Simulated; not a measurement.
Single-point calculation, with input and output: GdAl2Ge2

The run: single-point calculation of GdAl2Ge2 (5 atoms in the cell). Method and program: DFT PBEsol, scalar-relativistic, plane waves, PAW, spin-polarised.

The structure derives from a Materials Project entry. Figures and captions count atoms from 1; the log counts them from 0 in places.

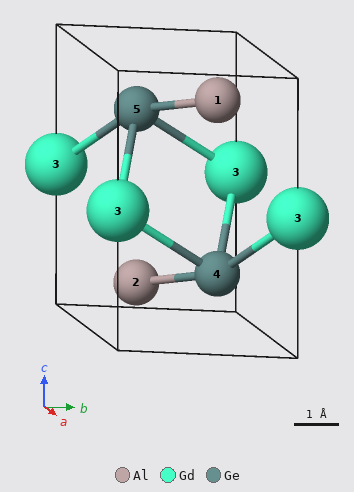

*The structure as given in the input (ball-and-stick view of the reduced cell, seen slightly off an axis; atoms are numbered from 1 in the order of the input). An atom can appear more than once, as a periodic image.*

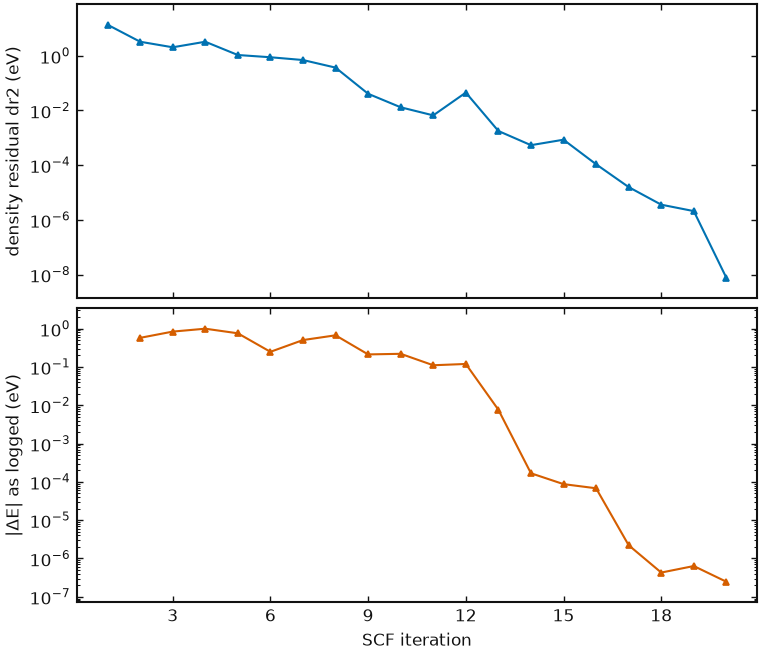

*Convergence of the self-consistent field: density residual dr2 and size of the energy change against the SCF iteration.*

The residual comes down, with one marked jump up, by a factor of about 7, at step 12.

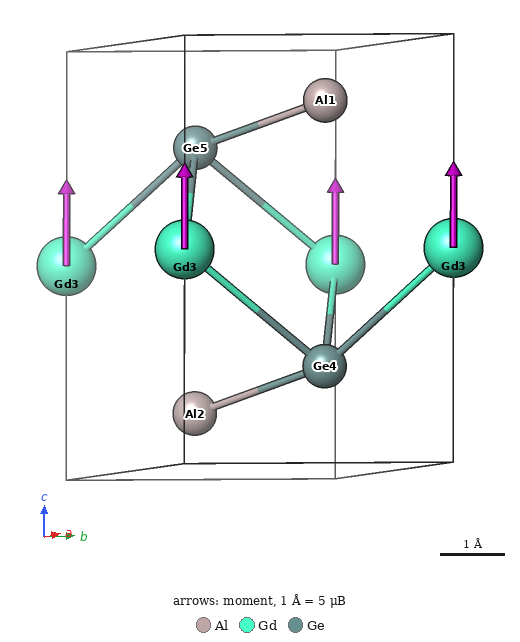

*Magnetic moments of the sites as pink arrows (ball-and-stick view of the reduced cell, seen at an oblique angle; atoms are numbered from 1 in the order of the input); small moments hardly show. The run is collinear, so the axis drawn is arbitrary.*

Site moments: Gd3 (6.91 μB). They are counted near the atoms and needn't add up to the moment of the cell.

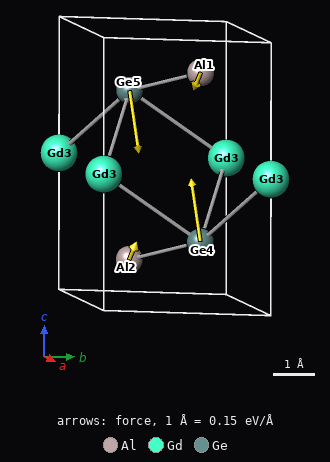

*Forces on the atoms as yellow arrows (ball-and-stick view of the reduced cell, seen slightly off an axis; atoms are numbered from 1 in the order of the input).*

The largest act on Ge4, Ge5 (0.24 eV/Å); Al1, Al2 (0.09 eV/Å). The geometry is not a stationary point of this energy.

The input and output of the run follow.

**Input file**
```yaml
crystal:
  lattice:
    - [3.65873663, -2.14122131, 0.0]
    - [3.65873663, 2.14122131, 0.0]
    - [-0.0261382, 0.0, 6.75874197]
  atoms:
    - { symbol: Al, position: [0.33201399, 0.33201399, 0.85824804] }
    - { symbol: Al, position: [0.66798601, 0.66798601, 0.14175196] }
    - { symbol: Gd, position: [0.0, 0.0, 0.5], spin: 7.0 }
    - { symbol: Ge, position: [0.33265577, 0.33265577, 0.23800659] }
    - { symbol: Ge, position: [0.66734423, 0.66734423, 0.76199341] }
basis:
  ecutwfc: 420
kpoints:
  mp_grid: { grid: [6, 6, 4] }
hamiltonian:
  xc: pbesol
scf:
  occupations: { method: gaussian, width: 0.1 }
  lower_state_search: "off"
output:
  forces: true
  stress: true
  eigenvalues: true
  populations: true
  hubbard: { sites: [{ species: Gd, l: f }] }
magnetization:
  spin_polarized: true
```

Command:
```bash
dft run input.yaml --threads 8 --pin off --max-ram 14336MiB --backend cpu --events-out ev --progress --plain --runs-dir out
```

**Output**
```
Gd: projections on atomic orbitals take those of the free atom [Kr 4d10] 4f7 5s2 5p6 5d1 6s2, of charge +0.00 (hamiltonian.pseudopotentials.projection_atoms); the dataset's partial waves leave at most 2.5e-4 of an orbital's norm unspanned inside its sphere
Engine: dft, aarch64-unknown-linux-gnu
Pseudopotentials: kind: paw
Pseudopotential: Al, paw, valence charge 3, recommended cutoff 420 eV (normal), Al.paw
Pseudopotential: Gd, paw, valence charge 18, recommended cutoff 420 eV (normal), Gd.paw
Pseudopotential: Ge, paw, valence charge 14, recommended cutoff 420 eV (normal), Ge.paw
Functional definition: PBEsol
  exchange = pbesol_x
  correlation = pbesol_c
Crystal: 5 atoms, lattice volume = 105.898 Å³
Basis set: ecut = 420 eV, 2057 PW (Γ), exchange–correlation on 60×60×96 points (8 copies of the dense FFT grid, shifted against one another)
Bands: 36, of which v1, the nominal top of the filled ones, is band 26 counted from 1 (25 counted from 0)
Symmetry: 4 space group operations
Space group: C2/m (ITA 12), of the structure as read, at distance tolerance 4.7e-5 Å
Magnetic group: BNS 12.58 (UNI 65), of the structure as read, at distance tolerance 4.7e-5 Å
k-points: 47 of 144
Non-local potential: Al, projectors of the file, l = 0: 2, l = 1: 2, l = 2: 1
Non-local potential: Gd, projectors of the file, l = 0: 3, l = 1: 2, l = 2: 2, l = 3: 3
Non-local potential: Ge, projectors of the file, l = 0: 2, l = 1: 2, l = 2: 3, l = 3: 1
PAW form: soft (Blöchl's): semilocal exchange-correlation on the pseudo side does not see the compensation charge
PAW frozen core: Al, regenerated for the run's functional, and the local potential with it (the file was generated under x = pbe(κ = 0.804, μ = 0.2195149727645171), c = pbe(β = 0.06672455060314922))
PAW frozen core: Gd, regenerated for the run's functional, and the local potential with it (the file was generated under x = pbe(κ = 0.804, μ = 0.2195149727645171), c = pbe(β = 0.06672455060314922))
PAW frozen core: Ge, regenerated for the run's functional, and the local potential with it (the file was generated under x = pbe(κ = 0.804, μ = 0.2195149727645171), c = pbe(β = 0.06672455060314922))
PAW one-centre angular grid: Al, 110 points (default); XC on 64 Gauss nodes
PAW one-centre angular grid: Gd, 590 points (default); XC on 64 Gauss nodes
PAW one-centre angular grid: Ge, 590 points (default); XC on 64 Gauss nodes
Initial density: superposition of atomic densities (chi_scale 0.1, normalization cell, long waves kept (reshape's long-wave potential 0.04 eV rms))
Starting moments: Σ|m| = 7 μB on 1 of 5 sites
Initial wavefunctions: pseudopotential atomic-orbital guess
Functional: x = pbesol(κ = 0.804, μ = 0.12345679012345678), c = pbesol(β = 0.046)
SCF iter   1: F=—  HF=-18784.814151 eV  |F-HF|=—  |Δ(HF+E_count)|=         —  Δρ=1.35e-1 (↑1.35e-1 ↓8.13e-2)  dr2=1.37e1  dr2_m=1.05e1  M=6.223 μB ∫|m|=6.413 μB  β_m=0.19  ethr=3.10e-3  ⟨swp⟩=6.3  Hψ=13525  notcnv=0
Mixer restart at iter 1: flushing history
preconditioner: auto → Kerker (q_TF=auto, 2.423 Å⁻¹)  [metal: Δε(μ)=0.009 eV  Ē_g=15.325 eV  σ=0.100 eV  W_gap=0.05  n_scr=22 (ndim 8)  ℏωp=25.5 eV  f_vac=0.000  D(μ)=17.54/eV (n_scr^D=296)]
spin=Collinear: Kerker preconditioning applied to the charge; magnetization (m = ρ↑ − ρ↓) channel mixes plain (no charge-response kernel on spin).
SCF iter   2: F=—  HF=-18785.391324 eV  |F-HF|=—  |Δ(HF+E_count)|=   5.77e-1  Δρ=1.49e-1 (↑1.01e-1 ↓1.49e-1)  dr2=3.27e0  dr2_m=1.50e1  M=7.390 μB ∫|m|=7.617 μB  β_m=0.40  ethr=3.10e-3  ⟨swp⟩=3.8  Hψ=6932  notcnv=0  defer=208
Mixer restart at iter 2: flushing history
SCF iter   3: F=—  HF=-18784.551015 eV  |F-HF|=—  |Δ(HF+E_count)|=   8.40e-1  Δρ=9.22e-2 (↑6.30e-2 ↓9.22e-2)  dr2=2.05e0  dr2_m=5.67e0  M=7.190 μB ∫|m|=7.431 μB  β_m=0.95  ethr=3.10e-3  ⟨swp⟩=2.5  Hψ=7147  notcnv=0  defer=160
Mixer restart at iter 3: flushing history
SCF iter   4: F=—  HF=-18783.550147 eV  |F-HF|=—  |Δ(HF+E_count)|=    1.00e0  Δρ=2.91e-2 (↑1.10e-2 ↓2.91e-2)  dr2=3.27e0  dr2_m=1.62e-1  M=6.489 μB ∫|m|=6.707 μB  β_m=0.15  ethr=3.10e-3  ⟨swp⟩=2.3  Hψ=6499  notcnv=0  defer=160
Mixer restart at iter 4: flushing history
SCF iter   5: F=—  HF=-18784.308459 eV  |F-HF|=—  |Δ(HF+E_count)|=   7.58e-1  Δρ=2.21e-2 (↑9.06e-3 ↓2.21e-2)  dr2=1.07e0  dr2_m=9.32e-2  M=7.021 μB ∫|m|=7.240 μB  β_m=0.27  ethr=3.10e-3  ⟨swp⟩=2.1  Hψ=4280  notcnv=0  defer=151
Mixer restart at iter 5: flushing history
SCF iter   6: F=—  HF=-18784.557226 eV  |F-HF|=—  |Δ(HF+E_count)|=   2.49e-1  Δρ=1.56e-2 (↑8.60e-3 ↓1.56e-2)  dr2=8.86e-1  dr2_m=3.53e-2  M=6.959 μB ∫|m|=7.171 μB  β_m=0.57  ethr=2.06e-3  ⟨swp⟩=1.5  Hψ=3669  notcnv=0  defer=143
Mixer restart at iter 6: flushing history
SCF iter   7: F=—  HF=-18785.061979 eV  |F-HF|=—  |Δ(HF+E_count)|=   5.05e-1  Δρ=9.31e-3 (↑7.96e-3 ↓9.31e-3)  dr2=7.01e-1  dr2_m=2.56e-3  M=6.892 μB ∫|m|=7.093 μB  β_m=0.30  ethr=1.70e-3  ⟨swp⟩=1.5  Hψ=3466  notcnv=0  defer=143
SCF iter   8: F=—  HF=-18785.734150 eV  |F-HF|=—  |Δ(HF+E_count)|=   6.72e-1  Δρ=1.48e-2 (↑4.41e-3 ↓1.48e-2)  dr2=3.70e-1  dr2_m=3.74e-2  M=7.049 μB ∫|m|=7.230 μB  β_m=1.00  ethr=1.35e-3  ⟨swp⟩=2.2  Hψ=4338  notcnv=0  defer=137
SCF iter   9: F=—  HF=-18785.946879 eV  |F-HF|=—  |Δ(HF+E_count)|=   2.13e-1  Δρ=3.57e-3 (↑3.57e-3 ↓1.79e-3)  dr2=4.09e-2  dr2_m=1.43e-3  M=6.983 μB ∫|m|=7.156 μB  β_m=0.30  ethr=7.11e-4  ⟨swp⟩=2.5  Hψ=5260  notcnv=0  defer=168
SCF iter  10: F=—  HF=-18786.167421 eV  |F-HF|=—  |Δ(HF+E_count)|=   2.21e-1  Δρ=2.41e-3 (↑2.41e-3 ↓1.30e-3)  dr2=1.31e-2  dr2_m=1.79e-3  M=6.969 μB ∫|m|=7.139 μB  β_m=0.30  ethr=7.87e-5  ⟨swp⟩=2.1  Hψ=5918  notcnv=0  defer=168
Mixer restart at iter 10: flushing history
spin-set hold released at iteration 10 (site moments contracting): the magnetisation degrees of freedom join the quasi-Newton model from the next iteration; the mixer history was flushed
SCF iter  11: F=—  HF=-18786.278867 eV  |F-HF|=—  |Δ(HF+E_count)|=   1.11e-1  Δρ=1.68e-3 (↑1.68e-3 ↓1.31e-3)  dr2=6.63e-3  dr2_m=1.28e-3  M=6.964 μB ∫|m|=7.132 μB  β_m=0.65  ethr=2.51e-5  ⟨swp⟩=2.0  Hψ=5785  notcnv=0  defer=168
SCF iter  12: F=—  HF=-18786.398585 eV  |F-HF|=—  |Δ(HF+E_count)|=   1.20e-1  Δρ=5.09e-3 (↑1.25e-3 ↓5.09e-3)  dr2=4.52e-2  dr2_m=4.05e-3  M=7.034 μB ∫|m|=7.185 μB  β_m=0.45  ethr=1.28e-5  ⟨swp⟩=2.4  Hψ=6281  notcnv=0  defer=168
SCF iter  13: F=—  HF=-18786.390946 eV  |F-HF|=—  |Δ(HF+E_count)|=   7.64e-3  Δρ=7.67e-4 (↑3.42e-4 ↓7.67e-4)  dr2=1.78e-3  dr2_m=9.86e-5  M=6.983 μB ∫|m|=7.140 μB  β_m=0.72  ethr=1.28e-5  ⟨swp⟩=2.0  Hψ=6144  notcnv=0  defer=168
SCF iter  14: F=—  HF=-18786.390778 eV  |F-HF|=—  |Δ(HF+E_count)|=   1.68e-4  Δρ=2.60e-4 (↑2.17e-4 ↓2.60e-4)  dr2=5.39e-4  dr2_m=1.32e-5  M=6.975 μB ∫|m|=7.133 μB  β_m=0.86  ethr=3.43e-6  ⟨swp⟩=1.1  Hψ=3649  notcnv=0  defer=167
SCF iter  15: F=—  HF=-18786.390866 eV  |F-HF|=—  |Δ(HF+E_count)|=   8.74e-5  Δρ=6.36e-4 (↑1.44e-4 ↓6.36e-4)  dr2=8.54e-4  dr2_m=7.36e-5  M=6.967 μB ∫|m|=7.125 μB  β_m=0.93  ethr=1.04e-6  ⟨swp⟩=2.0  Hψ=4245  notcnv=0  defer=167
SCF iter  16: F=—  HF=-18786.390798 eV  |F-HF|=—  |Δ(HF+E_count)|=   6.81e-5  Δρ=3.53e-4 (↑5.51e-5 ↓3.53e-4)  dr2=1.08e-4  dr2_m=3.71e-5  M=6.975 μB ∫|m|=7.132 μB  β_m=0.97  ethr=1.04e-6  ⟨swp⟩=2.0  Hψ=4065  notcnv=0  defer=167
SCF iter  17: F=—  HF=-18786.390795 eV  |F-HF|=—  |Δ(HF+E_count)|=   2.22e-6  Δρ=1.05e-4 (↑2.29e-5 ↓1.05e-4)  dr2=1.58e-5  dr2_m=2.02e-6  M=6.974 μB ∫|m|=7.132 μB  β_m=0.98  ethr=2.08e-7  ⟨swp⟩=1.1  Hψ=3262  notcnv=0  defer=166
SCF iter  18: F=—  HF=-18786.390795 eV  |F-HF|=—  |Δ(HF+E_count)|=   4.29e-7  Δρ=5.71e-5 (↑1.29e-5 ↓5.71e-5)  dr2=3.59e-6  dr2_m=8.66e-7  M=6.973 μB ∫|m|=7.130 μB  β_m=0.74  ethr=3.04e-8  ⟨swp⟩=2.0  Hψ=5306  notcnv=0  defer=167
SCF iter  19: F=—  HF=-18786.390794 eV  |F-HF|=—  |Δ(HF+E_count)|=   6.35e-7  Δρ=4.26e-5 (↑5.20e-6 ↓4.26e-5)  dr2=2.09e-6  dr2_m=4.61e-7  M=6.973 μB ∫|m|=7.130 μB  β_m=0.87  ethr=6.90e-9  ⟨swp⟩=2.0  Hψ=4157  notcnv=0  defer=167
SCF iter  20: F=-18786.390794 eV  HF=-18786.390794 eV  |F-HF|=1.05e-8  |Δ(HF+E_count)|=   2.47e-7  Δρ=1.41e-6 (↑1.10e-6 ↓1.41e-6)  dr2=7.61e-9  dr2_m=9.13e-11  M=6.973 μB ∫|m|=7.131 μB  ethr=1.92e-10  ⟨swp⟩=9.8  Hψ=15140  notcnv=0
SCF 1 converged in 20 iterations: F = -18786.390794 eV  dr2 = 7.61e-9
  greatest PAW one-centre occupation: 0.998 electrons in one spin orbital (limit 2), on the Gd atom at site 2 (counted from 0), in its partial waves of l = 0
SCF converged after 20 iterations
Magnetization: 6.9733 μB (29.4866 up, 22.5134 down)
Absolute magnetization: 7.1308 μB (∫|ρ↑−ρ↓|, with the PAW one-centre terms)
Spin contamination: 0.0556 ħ² per cell (⟨S²⟩ above its minimum at these occupations)
Per-site moments (μB) at R_I (Å): [(-0.006920499747328715, 1.0479403847751754), (-0.00692049974732862, 1.0479403847751754), (6.9059078954540345, 1.2439631497970982), (-0.015594750914590887, 1.0479403847751754), (-0.015594750914591015, 1.0479403847751754)]
Free energy (F): -18786.390794 eV
Harris-Foulkes:  -18786.390794 eV  (|F-HF|=1.05e-8)
Internal energy: -18786.378290 eV  (E = F + TS)
E sigma→0 (E₀):  -18786.384542 eV
Entropy (-TS):   -0.012504 eV (-2.501 meV/atom)
Fermi energy:    10.241554 eV
--- Per-component energies (eV) ---
  E_band       = -289.372753
  E_kinetic    = 671.124550
  E_local      = -7579.776124  (includes V_loc(G=0)·N_el)
  E_nonlocal   = 1157.282108
  E_hartree    = 3322.590619
  E_xc         = -460.470009
  E_vxc        = -440.434187  (∫ρ·V_xc dr)
  E_paw        = -11216.735243  (= ΣΔE_a)
  E_vpaw       = -742.747526  (= ΣTr[D̂ρ^β])
  E_aug_tail   = 0.000578  (compensation charges beyond the density's cutoff)
  E_ewald      = -4682.930089
  E_core_change = 2.535321  (= ΣΔE_core)
  E_smearing   = -0.012504  (= −TS)
  E_closure    = -0.000000  (closes the sum)
  Σ components = -18786.390794   (vs F -18786.390794, Δ=0.00e0)
--- Forces (eV/Å), atoms counted from 1 ---
  atom   1  Al     0.04162466     0.00000000    -0.07613603
  atom   2  Al    -0.04162466     0.00000000     0.07613603
  atom   3  Gd     0.00000000     0.00000000     0.00000000
  atom   4  Ge     0.04932761    -0.00000000     0.23823676
  atom   5  Ge    -0.04932761     0.00000000    -0.23823676
  max |Σ_I F_I| component: 2.78e-17 eV/Å
--- Stress (GPa, compression-positive) ---
       -1.019440       0.000000       0.078006
        0.000000      -1.944014       0.000000
        0.078005       0.000000      -2.143946
  P = ⅓ Tr σ = -1.7025 GPa (-17.025 kbar)
--- Band table (eV; the first three rows and the last of 94) ---
  k-point 0 ↑: bands = ["-35.1252", "-14.2174", "-14.2166", "-14.2082", "-14.2077", "-14.1893", "-14.1874", "-14.1779", "-14.1766", "-14.1759", "-14.1748", "-12.6610", "-12.5227", "-12.5219", "-1.3182", "0.9059", "4.4001", "5.4792", "5.4804", "5.4847", "5.5084", "5.5093", "5.5246", "5.5686", "7.6857", "7.8111", "9.3548", "9.8984", "10.0090", "10.6525", "10.8389", "10.8419", "10.8832", "11.6370", "11.6992", "11.7674"]
  k-point 1 ↑: bands = ["-35.1252", "-14.2187", "-14.2180", "-14.2070", "-14.2065", "-14.1891", "-14.1875", "-14.1776", "-14.1766", "-14.1756", "-14.1748", "-12.6615", "-12.5227", "-12.5219", "-1.1586", "0.4889", "5.0457", "5.4760", "5.4787", "5.5087", "5.5099", "5.5152", "5.5686", "5.5881", "7.8702", "7.9928", "8.7564", "9.2483", "9.3564", "9.6048", "10.7023", "10.7340", "11.1443", "12.3688", "12.4334", "12.8089"]
  k-point 2 ↑: bands = ["-35.1252", "-14.2199", "-14.2192", "-14.2060", "-14.2055", "-14.1889", "-14.1876", "-14.1770", "-14.1770", "-14.1752", "-14.1751", "-12.6620", "-12.5227", "-12.5219", "-0.9134", "0.0381", "5.3615", "5.4729", "5.4761", "5.5092", "5.5104", "5.5199", "5.5686", "6.6611", "7.1128", "8.3133", "8.4207", "8.5268", "8.6558", "9.5932", "10.5425", "10.5905", "11.1358", "13.1127", "13.5123", "13.6026"]
  k-point 46 ↓: bands = ["-32.0878", "-14.2170", "-14.2099", "-14.2092", "-14.2083", "-14.1901", "-14.1886", "-14.1821", "-14.1811", "-14.1804", "-14.1782", "-10.5065", "-10.4058", "-10.3537", "0.3413", "1.3258", "4.0414", "4.1387", "6.7663", "7.2495", "8.5214", "9.0195", "9.6393", "9.8027", "10.4891", "10.5680", "10.6007", "10.6007", "10.6330", "10.7855", "11.0917", "11.9906", "12.0003", "12.5498", "13.9695", "14.2298"]
--- Löwdin populations: 5 sites ---
  site symbol       q [e]    m [muB]
     0     Al      2.6904    -0.0131
     1     Al      2.6904    -0.0131
     2     Gd     17.6060     7.0627
     3     Ge     14.4415    -0.0301
     4     Ge     14.4415    -0.0301
  spilling = 0.002506 (of n_electrons = 52.000000)
--- Occupation matrices: 1 shell (Löwdin-built; ε = 2.00e-2, provisional) ---
  Gd2 f_4F: site group C2h (2/m)
  Gd2 f_4F up     Tr n = 6.9928  λ = 0.998 0.999 0.999 0.999 0.999 0.999 0.999  [7× z3 0.14 Bu(0.57)]
  Gd2 f_4F dn     Tr n = 0.1915  λ = 0.011 0.018 0.020 0.021 0.032 0.032 0.058  [6× yz2 0.17 Au(0.50) | x(x2-3y2) 0.99 Bu(1.00)]
  Tr n, λ and their labels are of the run-group-symmetrised matrices; stabiliser: 4 of 8 elements of G0×{1,Θ} (closed), max defect 4.5e-15 at τ = 4.2e-3
```

**File populations.tsv**
```
# site	symbol	l	j	q_up	q_dn
# orbitals = lowdin
# n_electrons = 52.000000
# spilling = 0.002506
# projection_atom_Gd: [Kr 4d10] 4f7 5s2 5p6 5d1 6s2
0	Al	0_3S	-	0.417865	0.422979
0	Al	1_3P	-	0.920794	0.928768
1	Al	0_3S	-	0.417865	0.422979
1	Al	1_3P	-	0.920794	0.928768
2	Gd	0_5S	-	0.979104	0.982109
2	Gd	0_6S	-	0.182313	0.166662
2	Gd	1_5P	-	2.986831	2.978973
2	Gd	2_5D	-	1.193291	0.952372
2	Gd	3_4F	-	6.992796	0.191527
3	Ge	0_4S	-	0.638944	0.648073
3	Ge	1_4P	-	1.569683	1.590802
3	Ge	2_3D	-	4.997033	4.996919
4	Ge	0_4S	-	0.638944	0.648073
4	Ge	1_4P	-	1.569683	1.590802
4	Ge	2_3D	-	4.997033	4.996919
```

**Summary**

| quantity | value |
| --- | --- |
| outcome | converged |
| space group (tolerance 0.01 Å) | C2/m (12) |
| electrons treated | 52 |
| free energy | −18786.3908 eV |
| Fermi energy | 10.242 eV |
| gap on the k-point mesh | none (metallic) |
| net moment of the cell | 6.97 μB |
| integrated absolute moment | 7.13 μB |
| pressure | −1.70 GPa |
| largest force (length of the vector) | 0.243 eV/Å |
| hardware | 8 threads of Arm Neoverse V1, 24 GiB of memory available, shared host |
| wall time | 7 s (CPU time 47 s) |
| peak memory | 0.7 GiB |

**Remarks**

The electronic state found may not be the lowest one.
